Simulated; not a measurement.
# Run report: V$_{2}$O (charge +1), single-point calculation

- system: V$_{2}$O, charge +1, multiplicity 4
- method: UKS HSE06 (plane-wave form)-D4/def2-TZVP

The geometry comes from this level: PBE-D4/def2-TZVP.

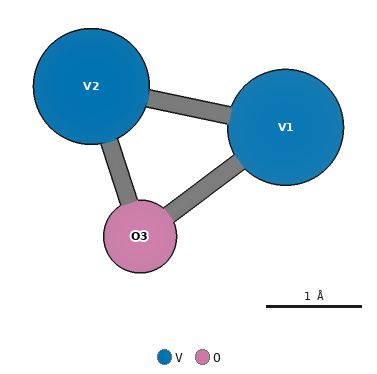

The structure (ball-and-stick view, seen at a tilt; atoms are numbered from 1 in the order of the input). Sticks mark near contacts. Bond lengths as drawn: O–V 1.67 to 1.92 Å and V–V 2.11 Å.

**Input file**
```yaml
crystal:
  periodic: [false, false, false]
  atoms:
    - {symbol: V, position_ang: [1.950109, 0.015319, -1.834221]}
    - {symbol: V, position_ang: [0.458079, 0.018024, -0.346272]}
    - {symbol: O, position_ang: [2.048012, 0.352957, 0.048992]}
basis:
  gaussian: {orbitals: def2-TZVP, initial_orbitals: start.molden}
total_charge: 1
magnetization: {spin_polarized: true, initial_magnetization: 3}
hamiltonian: {xc: hse06, dispersion: d4}
scf: {omitted_lower_state_checks: [starts]}
output: {orbitals: {seedname: orbitals}}
```

Launched with:
```bash
dft run in.yaml --threads 4 --pin off --events-out ev --progress --plain --max-ram 3916MiB
```

**Output**
```
Functional definition: HSE06
  name "HSE06"
  cite "Heyd, Scuseria & Ernzerhof, J. Chem. Phys. 118, 8207 (2003) doi:10.1063/1.1564060"
  cite "Krukau, Vydrov, Izmaylov & Scuseria, J. Chem. Phys. 125, 224106 (2006) doi:10.1063/1.2404663"
  cite "Heyd & Scuseria, J. Chem. Phys. 120, 7274 (2004) doi:10.1063/1.1668634"
  cite "Ernzerhof & Perdew, J. Chem. Phys. 109, 3313 (1998) doi:10.1063/1.476928"
  cite "Perdew, Burke & Ernzerhof, Phys. Rev. Lett. 77, 3865 (1996) doi:10.1103/PhysRevLett.77.3865"
  parent pbe
  parameter a = 0.25
  parameter omega = 0.11/bohr
  # The whole range is PBE's own exchange, as in plane waves. The composition of these papers is wPBEh.
  exchange = pbe_x - a*pbe_x_sr(omega) + a*exact_x_sr(omega)
  correlation = pbe_c
these checks for a lower state are left out or cut short: starts
1165 factors; their error is unknown
70 factors; integrals over basis functions are off by at most 3.8e-6 eV
mean field evaluation 1: about -53400.0410 eV, gradient 2.2e-1 eV
mean field evaluation 2: about -53400.0413 eV, gradient 2.5e-3 eV
mean field evaluation 4: about -53400.1993 eV, gradient 3.0e-3 eV
mean field evaluation 8: about -53400.1993 eV, gradient 5.2e-5 eV
mean field evaluation 16: about -53400.1993 eV, gradient 6.5e-6 eV
mean field -53400.19929430 eV, -1962.4211281105 hartree, gradient 6.5e-6 eV, S^2 4.677858; 0 other end points of the search recorded, 0 dependent functions left out
reference -53400.19934620 eV, -1962.4211300175 hartree; 28, 25 occupied and 93, 96 virtual orbitals, 1165 factors
Total energy: -53400.25185302 eV, -1962.4230596079 hartree
Checks for a lower state left out: starts
```

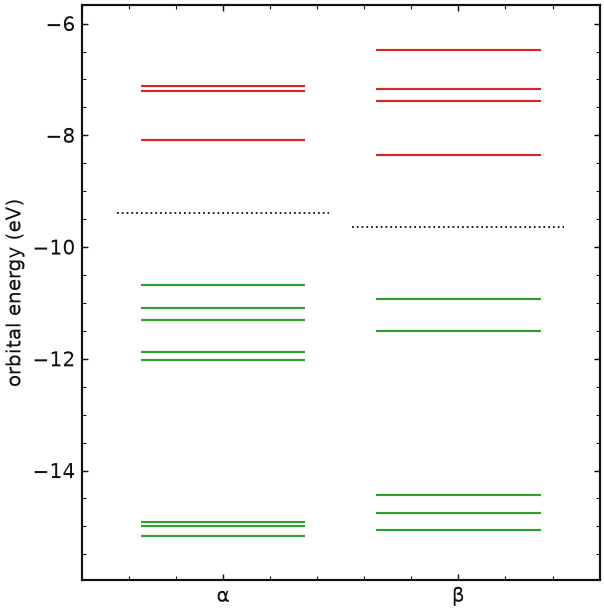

Orbital energies near the frontier for α and β spins; the dotted line parts filled from empty levels, and levels within 0.02 eV of each other stand side by side. α: highest filled −10.69 eV, lowest empty −8.08 eV, 2.61 eV apart; β: highest filled −10.93 eV, lowest empty −8.35 eV, 2.58 eV apart.

**Results in brief**

```csv
quantity,value
outcome,converged
total energy,−53400.2519 eV
mean-field energy,−53400.1993 eV
dispersion energy,−0.0525 eV
⟨S²⟩,4.678
SCF solution under orbital rotations,stable
HOMO (either spin),−10.69 eV
LUMO (either spin),−8.35 eV
hardware,"4 threads of Arm Neoverse V2, 23 GiB of memory available, shared host"
wall time,7 s (CPU time 26 s)
peak memory,0.59 GiB
```

**Notes**

⟨S²⟩ is 4.68 against 3.75 for a pure state: the solution is spin-contaminated.
